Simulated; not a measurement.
# Single-point calculation of GaAs

System: GaAs (4 atoms in the cell).
Method: DFT PBEsol, scalar-relativistic, plane waves, PAW, PAW set soft_1, no spin polarisation.

The structure derives from a Materials Project entry.

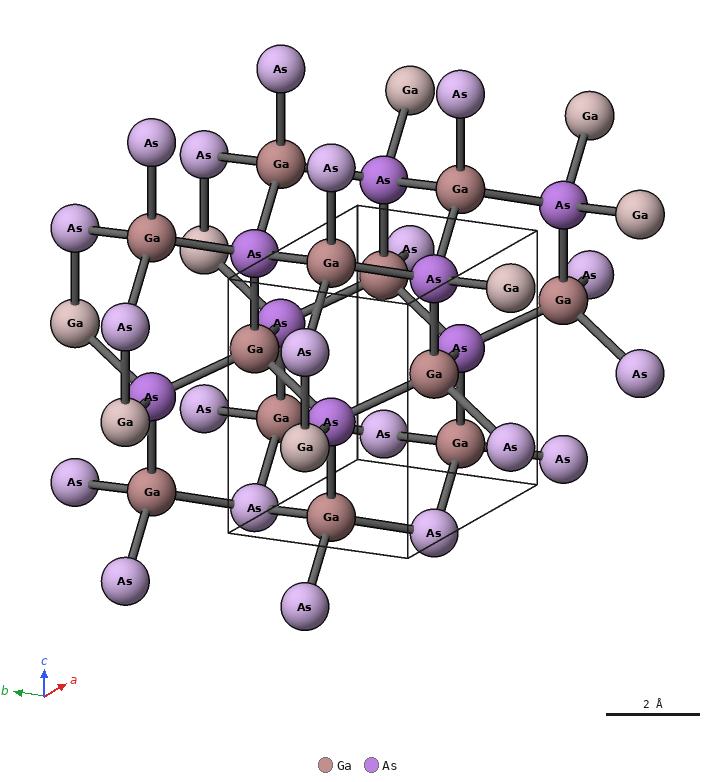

The structure as given in the input (ball-and-stick view of the cell of the calculation, repeated 2 × 2 × 1, seen at an oblique angle; neighbours outside the cell are drawn fainter). Near neighbours in the crystal (not all of them lie inside the picture): Ga has 4 As at 2.45 to 2.46 Å; As has 4 Ga at 2.45 to 2.46 Å.

## The input
```yaml
crystal:
  lattice:
    - [3.9893260869, 0.0, 0.0]
    - [-1.9946630434, 3.4548577352, 0.0]
    - [0.0, 0.0, 6.5766878891]
  atoms:
    - { symbol: Ga, position: [0.3333333333, 0.6666666667, 0.9999925367] }
    - { symbol: Ga, position: [0.6666666667, 0.3333333333, 0.4999925367] }
    - { symbol: As, position: [0.3333333333, 0.6666666667, 0.3740074633] }
    - { symbol: As, position: [0.6666666667, 0.3333333333, 0.8740074633] }
basis:
  ecutwfc: 420
kpoints:
  mp_grid: { grid: [12, 12, 6] }
hamiltonian:
  xc: pbesol
  pseudopotentials: { kind: paw, paw: { folder: soft_1 } }
scf:
  occupations: { method: gaussian, width: 0.05 }
output:
  forces: true
  stress: true
  eigenvalues: true
```

Launched with:
```bash
dft run input.yaml --threads 1 --pin off --max-ram 2048MiB --backend cpu --events-out ev --progress --plain --runs-dir out
```

## The program's output
```
Warning: [file] the record states the generating functional pbe (its physics header spells it `PBE`), which answers neither for hamiltonian.xc's functional nor for the pbesol family's — results may be inconsistent (PPs are generated against a specific XC)
Warning: [file] the record states the generating functional pbe (its physics header spells it `PBE`), which answers neither for hamiltonian.xc's functional nor for the pbesol family's — results may be inconsistent (PPs are generated against a specific XC)
Engine: dft, aarch64-unknown-linux-gnu
Pseudopotentials: kind: paw
Pseudopotential: Ga, paw, valence charge 13, recommended cutoff 420 eV (normal), [file]
Pseudopotential: As, paw, valence charge 15, recommended cutoff 420 eV (normal), [file]
Functional definition: PBEsol
  exchange = pbesol_x
  correlation = pbesol_c
Crystal: 4 atoms, lattice volume = 90.644 Å³
Basis set: ecut = 420 eV, 1761 PW (Γ), exchange–correlation on 54×54×90 points (8 copies of the dense FFT grid, shifted against one another)
Bands: 34, of which v1, the nominal top of the filled ones, is band 28 counted from 1 (27 counted from 0)
Symmetry: 12 space group operations
Space group: P63mc (ITA 186), of the structure as read, at distance tolerance 4.5e-5 Å
k-points: 76 of 864 (time reversal used)
Non-local potential: Ga, projectors of the file, l = 0: 2, l = 1: 2, l = 2: 3, l = 3: 1
Non-local potential: As, projectors of the file, l = 0: 2, l = 1: 2, l = 2: 3, l = 3: 1
PAW form: soft (Blöchl's): semilocal exchange-correlation on the pseudo side does not see the compensation charge
PAW frozen core: Ga, regenerated for the run's functional, and the local potential with it (the file was generated under x = pbe(κ = 0.804, μ = 0.2195149727645171), c = pbe(β = 0.06672455060314922))
PAW frozen core: As, regenerated for the run's functional, and the local potential with it (the file was generated under x = pbe(κ = 0.804, μ = 0.2195149727645171), c = pbe(β = 0.06672455060314922))
PAW one-centre angular grid: Ga, 590 points (default); XC on 64 Gauss nodes
PAW one-centre angular grid: As, 590 points (default); XC on 64 Gauss nodes
Initial density: superposition of atomic densities (chi_scale 0.1, normalization cell, long waves kept (reshape's long-wave potential 0.00 eV rms))
Initial wavefunctions: pseudopotential atomic-orbital guess
Functional: x = pbesol(κ = 0.804, μ = 0.12345679012345678), c = pbesol(β = 0.046)
SCF iter   1: F=—  HF=-17113.927283 eV  |F-HF|=—  |Δ(HF+E_count)|=         —  Δρ=4.30e-2  dr2=9.36e-1  ethr=3.10e-3  ⟨swp⟩=6.0  Hψ=10005  notcnv=0
preconditioner: auto → Resta (q_TF=auto, 2.518 Å⁻¹)  ε∞=3.5  [insulator: Δε(μ)=0.484 eV  Ē_g=14.820 eV  σ=0.050 eV  W_gap=1.00  n_scr=22 (ndim 8)  ℏωp=23.4 eV  f_vac=0.015  D(μ)=0.00/eV (n_scr^D=0)  ε∞_Penn≈3.5]
SCF iter   2: F=—  HF=-17113.783045 eV  |F-HF|=—  |Δ(HF+E_count)|=   1.44e-1  Δρ=2.34e-2  dr2=3.28e-1  ethr=1.67e-3  ⟨swp⟩=2.0  Hψ=3539  notcnv=0  defer=109
SCF iter   3: F=—  HF=-17113.700615 eV  |F-HF|=—  |Δ(HF+E_count)|=   8.24e-2  Δρ=2.61e-3  dr2=8.73e-3  ethr=5.85e-4  ⟨swp⟩=3.0  Hψ=4190  notcnv=0  defer=33
automatic band count: iteration 3 solves 33 bands in place of 34: the levels show a gap, and the empty bands left out lie too high to hold charge; the band table lists the bands solved (type scf.n_extra_bands for more)
SCF iter   4: F=—  HF=-17113.696506 eV  |F-HF|=—  |Δ(HF+E_count)|=   4.11e-3  Δρ=1.91e-3  dr2=2.87e-3  ethr=1.56e-5  ⟨swp⟩=2.0  Hψ=4190  notcnv=0  defer=33
SCF iter   5: F=—  HF=-17113.697718 eV  |F-HF|=—  |Δ(HF+E_count)|=   1.21e-3  Δρ=7.04e-4  dr2=4.72e-4  ethr=5.12e-6  ⟨swp⟩=2.0  Hψ=3681  notcnv=0  defer=33
SCF iter   6: F=—  HF=-17113.697940 eV  |F-HF|=—  |Δ(HF+E_count)|=   2.22e-4  Δρ=2.35e-4  dr2=4.19e-5  ethr=8.43e-7  ⟨swp⟩=2.0  Hψ=4603  notcnv=0  defer=33
SCF iter   7: F=—  HF=-17113.697959 eV  |F-HF|=—  |Δ(HF+E_count)|=   1.89e-5  Δρ=4.44e-5  dr2=1.95e-6  ethr=7.48e-8  ⟨swp⟩=2.0  Hψ=4593  notcnv=0  defer=33
SCF iter   8: F=—  HF=-17113.697964 eV  |F-HF|=—  |Δ(HF+E_count)|=   5.20e-6  Δρ=1.48e-5  dr2=1.78e-7  ethr=3.48e-9  ⟨swp⟩=2.0  Hψ=4603  notcnv=0  defer=33
SCF iter   9: F=-17113.697964 eV  HF=-17113.697964 eV  |F-HF|=6.40e-9  |Δ(HF+E_count)|=   2.85e-7  Δρ=2.21e-6  dr2=5.04e-9  ethr=1.79e-10  ⟨swp⟩=6.8  Hψ=10433  notcnv=0
SCF 1 converged in 9 iterations: F = -17113.697964 eV  dr2 = 5.04e-9
  greatest PAW one-centre occupation: 0.999 electrons in one spin orbital (limit 2), on the As atom at site 3 (counted from 0), in its partial waves of l = 2
SCF converged after 9 iterations
Free energy (F): -17113.697964 eV
Harris-Foulkes:  -17113.697964 eV  (|F-HF|=6.40e-9)
Internal energy: -17113.697964 eV  (E = F + TS)
E sigma→0 (E₀):  -17113.697964 eV
Fermi energy:    8.062897 eV
--- Per-component energies (eV) ---
  E_band       = -649.107674
  E_kinetic    = 419.668732
  E_local      = -7344.146767  (includes V_loc(G=0)·N_el)
  E_nonlocal   = -968.120360
  E_hartree    = 4271.948163
  E_xc         = -265.756599
  E_vxc        = -259.755997  (∫ρ·V_xc dr)
  E_paw        = -7846.413205  (= ΣΔE_a)
  E_vpaw       = -1040.650605  (= ΣTr[D̂ρ^β])
  E_aug_tail   = -0.000498  (compensation charges beyond the density's cutoff)
  E_ewald      = -5384.536248
  E_core_change = 3.658819  (= ΣΔE_core)
  E_smearing   = -0.000000  (= −TS)
  E_closure    = 0.000000  (closes the sum)
  Σ components = -17113.697964   (vs F -17113.697964, Δ=0.00e0)
--- Forces (eV/Å), atoms counted from 1 ---
  atom   1  Ga     0.00000000     0.00000000     0.00222283
  atom   2  Ga    -0.00000000    -0.00000000     0.00222283
  atom   3  As     0.00000000    -0.00000000    -0.00222609
  atom   4  As     0.00000000     0.00000000    -0.00222609
  max |Σ_I F_I| component: 6.52e-6 eV/Å
--- Stress (GPa, compression-positive) ---
       -0.041189       0.000000       0.000000
        0.000000      -0.041189       0.000000
        0.000000      -0.000000      -0.044007
  P = ⅓ Tr σ = -0.0421 GPa (-0.421 kbar)
--- Band table (eV; the first three rows and the last of 76) ---
  k-point 0: bands = ["-27.4228", "-27.4226", "-27.4200", "-27.4200", "-27.4196", "-27.4196", "-27.4113", "-27.4113", "-27.4107", "-27.4107", "-7.1133", "-7.0330", "-7.0300", "-7.0300", "-7.0173", "-7.0173", "-6.9613", "-6.9613", "-6.9488", "-6.9488", "-4.9884", "-3.2403", "1.0872", "6.5876", "6.5876", "7.6608", "7.8471", "7.8471", "8.2747", "8.4877", "11.2942", "11.2942", "11.6670"]
  k-point 1: bands = ["-27.4228", "-27.4226", "-27.4200", "-27.4200", "-27.4196", "-27.4196", "-27.4113", "-27.4113", "-27.4107", "-27.4107", "-7.1084", "-7.0390", "-7.0293", "-7.0293", "-7.0183", "-7.0183", "-6.9603", "-6.9603", "-6.9495", "-6.9495", "-4.9076", "-3.4289", "1.4346", "6.4379", "6.6536", "6.6536", "7.7343", "7.7343", "8.5757", "9.2568", "11.4020", "11.4020", "11.6133"]
  k-point 2: bands = ["-27.4227", "-27.4227", "-27.4199", "-27.4199", "-27.4197", "-27.4197", "-27.4112", "-27.4112", "-27.4109", "-27.4109", "-7.0947", "-7.0549", "-7.0274", "-7.0274", "-7.0210", "-7.0210", "-6.9577", "-6.9577", "-6.9515", "-6.9515", "-4.6718", "-3.8518", "2.3290", "4.9517", "6.8432", "6.8432", "7.4564", "7.4564", "8.8333", "9.5856", "11.6935", "11.6935", "12.2244"]
  k-point 75: bands = ["-27.4220", "-27.4220", "-27.4197", "-27.4197", "-27.4195", "-27.4195", "-27.4107", "-27.4107", "-27.4107", "-27.4107", "-7.1270", "-7.1270", "-7.0023", "-7.0023", "-7.0003", "-7.0003", "-6.9584", "-6.9584", "-6.9575", "-6.9575", "-2.6365", "-2.6365", "1.0797", "1.0797", "3.9448", "3.9448", "6.0850", "6.0850", "9.8345", "9.8345", "12.4838", "12.4838", "14.0154"]
```

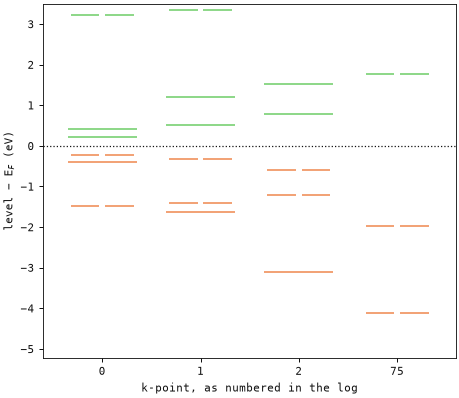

Kohn–Sham levels near the Fermi level (dotted) at the few k-points that the log prints; levels within 0.02 eV of each other stand side by side. Among these points the highest filled and lowest empty levels are 0.43 eV apart, which is the gap on the mesh.

## Summary

- outcome: converged
- space group (tolerance 0.01 Å): P6₃mc (186)
- electrons treated: 56
- free energy: −17113.6980 eV
- Fermi energy: 8.063 eV
- gap on the k-point mesh: 0.43 eV
- pressure: −0.04 GPa
- largest force (length of the vector): 0.002 eV/Å
- hardware: 1 thread of Arm Neoverse N1, 98 GiB of memory available, shared host
- wall time: 41 s
- peak memory: 0.43 GiB

## Notes

Warnings of the run: the PAW datasets were made with another functional.
